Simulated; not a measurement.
# ScCu: one atom moved over a plane

This session takes ScCu and sets out to map the energy of atom 1 (Sc) over a plane.

Method: DFT r2SCAN, scalar-relativistic, plane waves, PAW.

## 1. Starting point

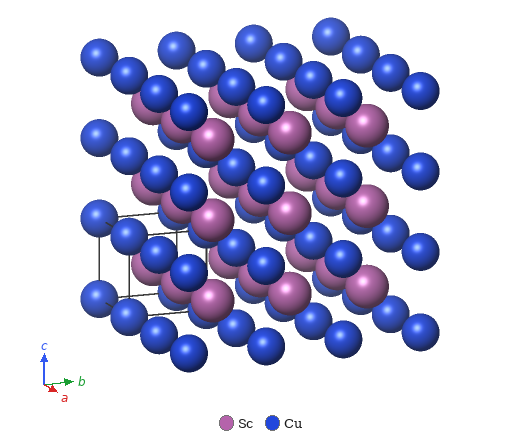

Start, viewed slightly off an axis; scandium pink, copper blue. 3×3×3 cells are drawn. Atoms on the faces are drawn again on the opposite ones.

Structure file:

```
Sc Cu
1.0
     3.25600    0.00000    0.00000
     0.00000    3.25600    0.00000
     0.00000    0.00000    3.25600
Sc Cu
1 1
Cartesian
  1.6280 1.6280 1.6280
  0.0000 0.0000 0.0000
```

The cell is taken as given, not relaxed at this level.

## 2. Zero of energy

Reference values: F = -8772.3903 eV; pressure -1.66 GPa; largest force 0.000 eV/Å; gap on the mesh none (metal). It was computed beforehand with the settings of the runs below.

## 3. Next: one atom moved over a plane

Atom 1 (Sc) is moved by p along (0.000, 1.000, 0.000) and q along (0.000, 0.000, 1.000) (Å), all else fixed; its images in the other cells move with it. Points alike by symmetry are run once.

## 4. p = -0.450, q = -0.450

The input, input.yaml:

```yaml
crystal:
  lattice:
    - [3.256, 0.0, 0.0]
    - [0.0, 3.256, 0.0]
    - [0.0, 0.0, 3.256]
  atoms:
    - { symbol: Sc, position: [0.5, 0.3617936118, 0.3617936118] }
    - { symbol: Cu, position: [0.0, 0.0, 0.0] }
basis:
  ecutwfc: 500
kpoints:
  mp_grid: { grid: [14, 14, 14] }
hamiltonian:
  xc: r2scan
scf:
  occupations: { method: gaussian, width: 0.15 }
output:
  forces: true
  stress: true
  eigenvalues: true
```

Launch:

```sh
$ dft run input.yaml --threads 1 --pin off --max-ram 2560MiB --backend cpu --events-out ev --progress --plain --runs-dir out
```

Standard output:

```text
Warning: RAYON_NUM_THREADS=1 ignored (pool sized by the plan → 1); use --threads N
Engine: dft, aarch64-unknown-linux-gnu
Pseudopotentials: kind: paw
Pseudopotential: Sc, paw, valence charge 11, recommended cutoff 500 eV (meta_gga), Sc.paw
Pseudopotential: Cu, paw, valence charge 19, recommended cutoff 500 eV (meta_gga), Cu.paw
Functional definition: r2SCAN
  parameter k0 = 0.174
  parameter k1 = 0.065
  parameter a1 = 4.9479
  exchange = r2scan_x(k0 = k0, k1 = k1, a1 = a1)
  correlation = r2scan_c
Crystal: 2 atoms, lattice volume = 34.519 Å³
Basis set: ecut = 500 eV, 895 PW (Γ), exchange–correlation on 96×96×96 points (64 copies of the dense FFT grid, shifted against one another)
Bands: 19, of which v1, the nominal top of the filled ones, is band 15 counted from 1 (14 counted from 0)
Symmetry: 4 space group operations
Space group: Amm2 (ITA 38), of the structure as read, at distance tolerance 3.3e-5 Å
k-points: 456 of 2744 (time reversal used)
Non-local potential: Sc, projectors of the file, l = 0: 3, l = 1: 2, l = 2: 3, l = 3: 1
Non-local potential: Cu, projectors of the file, l = 0: 3, l = 1: 2, l = 2: 3, l = 3: 1
PAW form: soft (Blöchl's): semilocal exchange-correlation on the pseudo side does not see the compensation charge
PAW frozen core: Sc, regenerated for the run's functional (the file was generated under x = pbe(κ = 0.804, μ = 0.2195149727645171), c = pbe(β = 0.06672455060314922))
PAW frozen core: Cu, regenerated for the run's functional (the file was generated under x = pbe(κ = 0.804, μ = 0.2195149727645171), c = pbe(β = 0.06672455060314922))
PAW one-centre angular grid: Sc, 590 points (default); XC on 160 Gauss nodes
PAW one-centre angular grid: Cu, 590 points (default); XC on 160 Gauss nodes
Initial density: superposition of atomic densities (neutral atoms: chi_scale 0, normalization atom), corrected by the library's trained network
Initial wavefunctions: pseudopotential atomic-orbital guess
Functional: x = r2scan, c = r2scan; τ floored in thin density (d = 2e-4 eV/Å³)
SCF iter   1: F=—  HF=-8771.541133 eV  |F-HF|=—  |Δ(HF+E_count)|=         —  Δρ=3.33e-2  dr2=3.30e-1  dr2_τ=1.08e-2  ethr=1.77e-3  ⟨swp⟩=3.2  Hψ=33031  notcnv=0
preconditioner: auto → none  [metal: Δε(μ)=0.003 eV  Ē_g=5.994 eV  σ=0.150 eV  W_gap=0.01  n_scr=6 (ndim 8)  ℏωp=23.6 eV  f_vac=0.000  D(μ)=1.28/eV (n_scr^D=6)  sad-step TF]
SCF iter   2: F=—  HF=-8771.568617 eV  |F-HF|=—  |Δ(HF+E_count)|=   2.75e-2  Δρ=2.52e-2  dr2=1.10e-1  dr2_τ=2.68e-3  ethr=1.10e-3  ⟨swp⟩=2.0  Hψ=17123  notcnv=0
SCF iter   3: F=—  HF=-8771.533640 eV  |F-HF|=—  |Δ(HF+E_count)|=   3.50e-2  Δρ=3.49e-3  dr2=3.88e-3  dr2_τ=3.21e-4  ethr=3.68e-4  ⟨swp⟩=2.0  Hψ=13551  notcnv=0
SCF iter   4: F=—  HF=-8771.533406 eV  |F-HF|=—  |Δ(HF+E_count)|=   2.34e-4  Δρ=1.52e-3  dr2=3.36e-4  dr2_τ=4.55e-5  ethr=1.29e-5  ⟨swp⟩=1.0  Hψ=12292  notcnv=0
SCF iter   5: F=—  HF=-8771.533641 eV  |F-HF|=—  |Δ(HF+E_count)|=   2.35e-4  Δρ=1.01e-3  dr2=1.98e-4  dr2_τ=8.51e-6  ethr=1.12e-6  ⟨swp⟩=2.0  Hψ=11837  notcnv=0
SCF iter   6: F=—  HF=-8771.533703 eV  |F-HF|=—  |Δ(HF+E_count)|=   6.28e-5  Δρ=7.33e-5  dr2=1.86e-6  dr2_τ=1.36e-7  ethr=6.60e-7  ⟨swp⟩=2.0  Hψ=11875  notcnv=0
SCF iter   7: F=—  HF=-8771.533697 eV  |F-HF|=—  |Δ(HF+E_count)|=   6.15e-6  Δρ=3.69e-5  dr2=4.30e-7  dr2_τ=7.87e-9  ethr=6.20e-9  ⟨swp⟩=2.0  Hψ=13701  notcnv=0
SCF iter   8: F=-8771.533697 eV  HF=-8771.533697 eV  |F-HF|=1.62e-8  |Δ(HF+E_count)|=   3.84e-8  Δρ=1.10e-5  dr2=2.47e-8  dr2_τ=3.56e-10  ethr=3.33e-10  ⟨swp⟩=5.0  Hψ=36186  notcnv=0
SCF 1 converged in 8 iterations: F = -8771.533697 eV  dr2 = 2.47e-8
SCF converged after 8 iterations
Free energy (F): -8771.533697 eV
Harris-Foulkes:  -8771.533697 eV  (|F-HF|=1.62e-8)
Internal energy: -8771.518234 eV  (E = F + TS)
E sigma→0 (E₀):  -8771.525966 eV
Entropy (-TS):   -0.015463 eV (-7.732 meV/atom)
Fermi energy:    12.540517 eV
--- Per-component energies (eV) ---
  E_band       = -623.390400
  E_kinetic    = 563.484931
  E_local      = -5782.737545  (includes V_loc(G=0)·N_el)
  E_nonlocal   = 471.586384
  E_hartree    = 2489.477576
  E_xc         = -185.330247
  E_vxc        = -268.961706  (∫ρ·V_xc dr)
  E_paw        = -2637.822865  (= ΣΔE_a)
  E_vpaw       = -604.634147  (= ΣTr[D̂ρ^β])
  E_aug_tail   = 0.000163  (compensation charges beyond the density's cutoff)
  E_vtau       = 18.929804  (kinetic-family band-sum trace: ∫τ·v_τ [+ j·A + Jᵃ·Aᵃ] dr)
  E_ewald      = -3689.637031
  E_core_change = -0.539600  (= ΣΔE_core)
  E_smearing   = -0.015463  (= −TS)
  E_closure    = 0.000000  (closes the sum)
  Σ components = -8771.533697   (vs F -8771.533697, Δ=0.00e0)
--- Forces (eV/Å), atoms counted from 1 ---
  atom   1  Sc     0.00000000     2.27543104     2.27543104
  atom   2  Cu     0.00000000    -2.27545218    -2.27545218
  max |Σ_I F_I| component: 2.11e-5 eV/Å
--- Stress (GPa, compression-positive) ---
       13.312866       0.000000      -0.000000
        0.000000       6.987143       8.602563
        0.000000       8.602563       6.987143
  P = ⅓ Tr σ = 9.0957 GPa (90.957 kbar)
--- Band table (eV; the first three rows and the last of 456) ---
  k-point 0: bands = ["-104.7525", "-60.6205", "-60.5989", "-60.4519", "-39.0263", "-16.6243", "-16.6070", "-16.5597", "5.1939", "7.9989", "8.3700", "8.7375", "9.1297", "9.1360", "12.6541", "13.2137", "15.9811", "16.0477", "16.0606"]
  k-point 1: bands = ["-104.7525", "-60.6205", "-60.5990", "-60.4520", "-39.0252", "-16.6306", "-16.6060", "-16.5645", "5.2801", "8.0112", "8.3859", "8.7356", "9.1240", "9.1252", "12.6617", "13.2166", "15.8509", "15.9656", "16.0666"]
  k-point 2: bands = ["-104.7524", "-60.6205", "-60.5992", "-60.4521", "-39.0221", "-16.6543", "-16.6032", "-16.5719", "5.5347", "8.0445", "8.4325", "8.7302", "9.0946", "9.1080", "12.6525", "13.2229", "15.5325", "15.7534", "16.0884"]
  k-point 455: bands = ["-104.7522", "-60.6232", "-60.6010", "-60.4542", "-38.9615", "-16.8014", "-16.7896", "-16.7344", "8.5753", "8.5948", "8.6568", "9.2735", "9.3793", "11.0869", "11.1104", "11.3440", "15.8180", "16.8708", "16.8822"]
```

Run time: 91 s. Hardware: 1 thread of Arm Neoverse N1, shared host; peak memory 0.7 GiB.

## 5. p = -0.450, q = 0.000

Edit input.yaml of step 4 so:

```diff
@@ -6,3 +6,3 @@
   atoms:
-    - { symbol: Sc, position: [0.5, 0.3617936118, 0.3617936118] }
+    - { symbol: Sc, position: [0.5, 0.3617936118, 0.5] }
     - { symbol: Cu, position: [0.0, 0.0, 0.0] }
@@ -20 +20,5 @@
   eigenvalues: true
+  write_density: true
+  write_potential: true
+  elf: true
+  volumetric_format: npy
```

Launch:

```sh
$ dft run input.yaml --threads 1 --pin off --max-ram 2560MiB --backend cpu --events-out ev --progress --plain --runs-dir out
```

Standard output:

```text
Warning: RAYON_NUM_THREADS=1 ignored (pool sized by the plan → 1); use --threads N
[... 10 set-up lines as earlier in the session ...]
Crystal: 2 atoms, lattice volume = 34.519 Å³
Basis set: ecut = 500 eV, 895 PW (Γ), exchange–correlation on 96×96×96 points (64 copies of the dense FFT grid, shifted against one another)
Bands: 19, of which v1, the nominal top of the filled ones, is band 15 counted from 1 (14 counted from 0)
Symmetry: 8 space group operations
Space group: P4mm (ITA 99), of the structure as read, at distance tolerance 3.3e-5 Å
k-points: 288 of 2744 (time reversal used)
[... 10 set-up lines as earlier in the session ...]
SCF iter   1: F=—  HF=-8772.056209 eV  |F-HF|=—  |Δ(HF+E_count)|=         —  Δρ=3.37e-2  dr2=3.48e-1  dr2_τ=7.24e-3  ethr=1.77e-3  ⟨swp⟩=3.1  Hψ=20694  notcnv=0
preconditioner: auto → none  [metal: Δε(μ)=0.012 eV  Ē_g=5.755 eV  σ=0.150 eV  W_gap=0.05  n_scr=6 (ndim 8)  ℏωp=23.6 eV  f_vac=0.000  D(μ)=1.15/eV (n_scr^D=6)  sad-step TF]
SCF iter   2: F=—  HF=-8772.076590 eV  |F-HF|=—  |Δ(HF+E_count)|=   2.04e-2  Δρ=2.69e-2  dr2=1.28e-1  dr2_τ=2.66e-3  ethr=1.16e-3  ⟨swp⟩=2.0  Hψ=10771  notcnv=0
SCF iter   3: F=—  HF=-8772.038256 eV  |F-HF|=—  |Δ(HF+E_count)|=   3.83e-2  Δρ=3.46e-3  dr2=3.90e-3  dr2_τ=3.67e-4  ethr=4.26e-4  ⟨swp⟩=2.0  Hψ=8534  notcnv=0
SCF iter   4: F=—  HF=-8772.038094 eV  |F-HF|=—  |Δ(HF+E_count)|=   1.62e-4  Δρ=1.59e-3  dr2=3.81e-4  dr2_τ=4.91e-5  ethr=1.30e-5  ⟨swp⟩=1.0  Hψ=7822  notcnv=0
SCF iter   5: F=—  HF=-8772.038336 eV  |F-HF|=—  |Δ(HF+E_count)|=   2.42e-4  Δρ=1.11e-3  dr2=2.43e-4  dr2_τ=9.75e-6  ethr=1.27e-6  ⟨swp⟩=2.0  Hψ=7270  notcnv=0
SCF iter   6: F=—  HF=-8772.038396 eV  |F-HF|=—  |Δ(HF+E_count)|=   6.08e-5  Δρ=7.41e-5  dr2=1.10e-6  dr2_τ=1.44e-7  ethr=8.09e-7  ⟨swp⟩=2.0  Hψ=7494  notcnv=0
SCF iter   7: F=—  HF=-8772.038391 eV  |F-HF|=—  |Δ(HF+E_count)|=   5.55e-6  Δρ=3.19e-5  dr2=2.80e-7  dr2_τ=7.15e-9  ethr=3.33e-10  ⟨swp⟩=9.1  Hψ=44973  notcnv=0
SCF iter   8: F=-8772.038391 eV  HF=-8772.038391 eV  |F-HF|=3.13e-8  |Δ(HF+E_count)|=   1.91e-9  Δρ=1.34e-5  dr2=4.53e-8  dr2_τ=4.80e-10  ethr=3.33e-10  ⟨swp⟩=7.0  Hψ=28755  notcnv=0
SCF 1 converged in 8 iterations: F = -8772.038391 eV  dr2 = 4.53e-8
SCF converged after 8 iterations
Free energy (F): -8772.038391 eV
Harris-Foulkes:  -8772.038391 eV  (|F-HF|=3.13e-8)
Internal energy: -8772.024979 eV  (E = F + TS)
E sigma→0 (E₀):  -8772.031685 eV
Entropy (-TS):   -0.013412 eV (-6.706 meV/atom)
Fermi energy:    12.564075 eV
--- Per-component energies (eV) ---
  E_band       = -619.240417
  E_kinetic    = 561.714408
  E_local      = -5704.218774  (includes V_loc(G=0)·N_el)
  E_nonlocal   = 470.768608
  E_hartree    = 2453.026838
  E_xc         = -184.946752
  E_vxc        = -268.331606  (∫ρ·V_xc dr)
  E_paw        = -2637.459605  (= ΣΔE_a)
  E_vpaw       = -604.061732  (= ΣTr[D̂ρ^β])
  E_aug_tail   = 0.000157  (compensation charges beyond the density's cutoff)
  E_vtau       = 18.852046  (kinetic-family band-sum trace: ∫τ·v_τ [+ j·A + Jᵃ·Aᵃ] dr)
  E_ewald      = -3730.370257
  E_core_change = -0.539600  (= ΣΔE_core)
  E_smearing   = -0.013412  (= −TS)
  E_closure    = -0.000000  (closes the sum)
  Σ components = -8772.038391   (vs F -8772.038391, Δ=0.00e0)
--- Forces (eV/Å), atoms counted from 1 ---
  atom   1  Sc    -0.00000000     1.59758708     0.00000000
  atom   2  Cu     0.00000000    -1.59759979     0.00000000
  max |Σ_I F_I| component: 1.27e-5 eV/Å
--- Stress (GPa, compression-positive) ---
        4.272740      -0.000000       0.000000
       -0.000000       1.000270       0.000000
        0.000000       0.000000       4.272740
  P = ⅓ Tr σ = 3.1819 GPa (31.819 kbar)
--- Band table (eV; the first three rows and the last of 288) ---
  k-point 0: bands = ["-104.4760", "-60.3032", "-60.3032", "-60.2292", "-39.1543", "-16.7068", "-16.6922", "-16.6922", "5.1303", "8.2700", "8.6204", "9.1501", "9.3793", "9.3793", "12.7777", "13.4650", "15.9069", "15.9069", "16.1013"]
  k-point 1: bands = ["-104.4760", "-60.3033", "-60.3032", "-60.2292", "-39.1531", "-16.7068", "-16.7034", "-16.6912", "5.2180", "8.2949", "8.6287", "9.1443", "9.3666", "9.3795", "12.7971", "13.4491", "15.8289", "15.8520", "16.0086"]
  k-point 2: bands = ["-104.4760", "-60.3037", "-60.3032", "-60.2291", "-39.1500", "-16.7390", "-16.7024", "-16.6885", "5.4773", "8.3639", "8.6537", "9.1292", "9.3303", "9.3788", "12.8422", "13.3737", "15.5285", "15.6282", "15.9883"]
  k-point 287: bands = ["-104.4757", "-60.3055", "-60.3055", "-60.2313", "-39.0908", "-16.8757", "-16.8684", "-16.8684", "8.8083", "8.8584", "8.8584", "9.6151", "9.6823", "10.9320", "11.2068", "11.2068", "15.8916", "16.7993", "16.8444"]
```

It took 90 s on 1 thread of Arm Neoverse N1, shared host; peak memory 0.57 GiB.

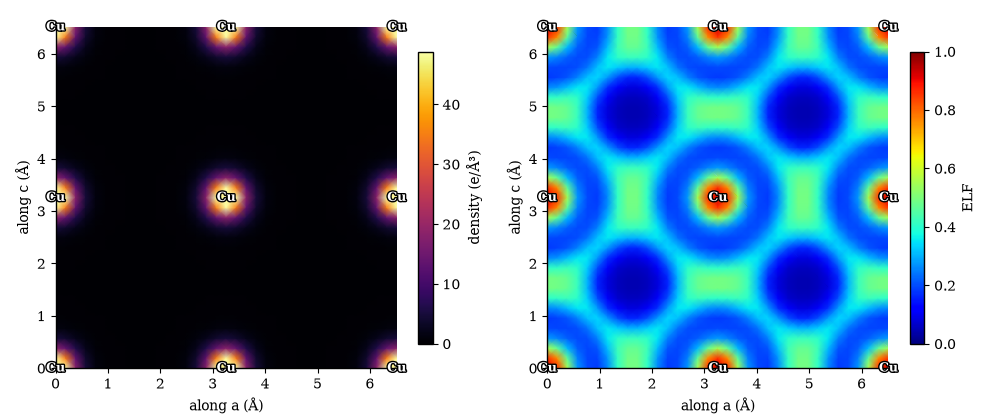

Density (left) and ELF (right) in a lattice plane of the grid's cell (edges 3.26 and 3.26 Å, at 0.000 of the third edge), which holds Cu. Only atoms in the plane are labelled; the density scale stops at 48.84 e/Å³. Both are smooth fields of the valence electrons: close to the nuclei they are not physical.

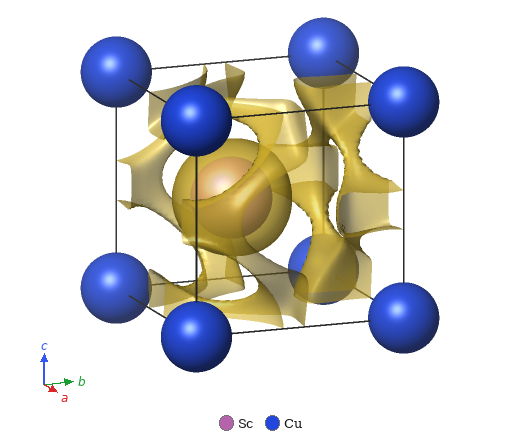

Surface of ELF = 0.40, drawn in one cell.

Outside the cores ELF peaks at 0.50 on the Cu–Cu line, 1.5 Å from Cu; 0.45 beside Cu, off the lines to its neighbours, 1.5 Å from Cu.

## 6. At p = -0.450, q = -0.225

Edit input.yaml of step 5 so:

```diff
@@ -6,3 +6,3 @@
   atoms:
-    - { symbol: Sc, position: [0.5, 0.3617936118, 0.5] }
+    - { symbol: Sc, position: [0.5, 0.3617936118, 0.4308968059] }
     - { symbol: Cu, position: [0.0, 0.0, 0.0] }
@@ -20,5 +20 @@
   eigenvalues: true
-  write_density: true
-  write_potential: true
-  elf: true
-  volumetric_format: npy
```

Launch:

```sh
$ dft run input.yaml --threads 1 --pin off --max-ram 2560MiB --backend cpu --events-out ev --progress --plain --runs-dir out
```

Standard output:

```text
[... 36 lines left out ...]
SCF 1 converged in 8 iterations: F = -8771.914227 eV  dr2 = 4.68e-8
SCF converged after 8 iterations
Free energy (F): -8771.914227 eV
Harris-Foulkes:  -8771.914227 eV  (|F-HF|=3.20e-8)
Internal energy: -8771.900435 eV  (E = F + TS)
E sigma→0 (E₀):  -8771.907331 eV
Entropy (-TS):   -0.013792 eV (-6.896 meV/atom)
Fermi energy:    12.559004 eV
--- Per-component energies (eV) ---
  E_band       = -620.316268
  E_kinetic    = 562.181229
  E_local      = -5724.656988  (includes V_loc(G=0)·N_el)
  E_nonlocal   = 470.937509
  E_hartree    = 2462.510904
  E_xc         = -185.054371
  E_vxc        = -268.508258  (∫ρ·V_xc dr)
  E_paw        = -2637.520235  (= ΣΔE_a)
  E_vpaw       = -604.147979  (= ΣTr[D̂ρ^β])
  E_aug_tail   = 0.000150  (compensation charges beyond the density's cutoff)
  E_vtau       = 18.873956  (kinetic-family band-sum trace: ∫τ·v_τ [+ j·A + Jᵃ·Aᵃ] dr)
  E_ewald      = -3719.759033
  E_core_change = -0.539600  (= ΣΔE_core)
  E_smearing   = -0.013792  (= −TS)
  E_closure    = -0.000000  (closes the sum)
  Σ components = -8771.914227   (vs F -8771.914227, Δ=0.00e0)
--- Forces (eV/Å), atoms counted from 1 ---
  atom   1  Sc     0.00000000     1.76685703     1.11135524
  atom   2  Cu     0.00000000    -1.76688137    -1.11140008
  max |Σ_I F_I| component: 4.48e-5 eV/Å
--- Stress (GPa, compression-positive) ---
        6.502841       0.000000       0.000000
        0.000000       2.470189       4.393024
        0.000000       4.393024       5.183270
  P = ⅓ Tr σ = 4.7188 GPa (47.188 kbar)
--- Band table (eV; the first three rows and the last of 800) ---
  k-point 0: bands = ["-104.5490", "-60.3863", "-60.3830", "-60.2866", "-39.1182", "-16.6849", "-16.6660", "-16.6538", "5.1473", "8.2162", "8.5358", "9.0388", "9.3143", "9.3172", "12.7748", "13.3592", "15.9339", "15.9478", "16.0831"]
  k-point 1: bands = ["-104.5490", "-60.3863", "-60.3831", "-60.2866", "-39.1171", "-16.6898", "-16.6650", "-16.6600", "5.2347", "8.2378", "8.5460", "9.0345", "9.3021", "9.3153", "12.7921", "13.3472", "15.8586", "15.8682", "16.0173"]
  k-point 2: bands = ["-104.5490", "-60.3863", "-60.3834", "-60.2866", "-39.1139", "-16.7158", "-16.6652", "-16.6623", "5.4928", "8.2969", "8.5772", "9.0232", "9.2673", "9.3092", "12.8236", "13.2928", "15.5301", "15.6627", "16.0150"]
  k-point 799: bands = ["-104.5487", "-60.3887", "-60.3852", "-60.2888", "-39.0544", "-16.8584", "-16.8440", "-16.8271", "8.7529", "8.7884", "8.8079", "9.5336", "9.5981", "10.9653", "11.1817", "11.2370", "15.8677", "16.8233", "16.8536"]
```

Wall time 2.5 min (1 thread of Arm Neoverse N1, shared host); peak memory 0.95 GiB.

[end of part 1 of 2]
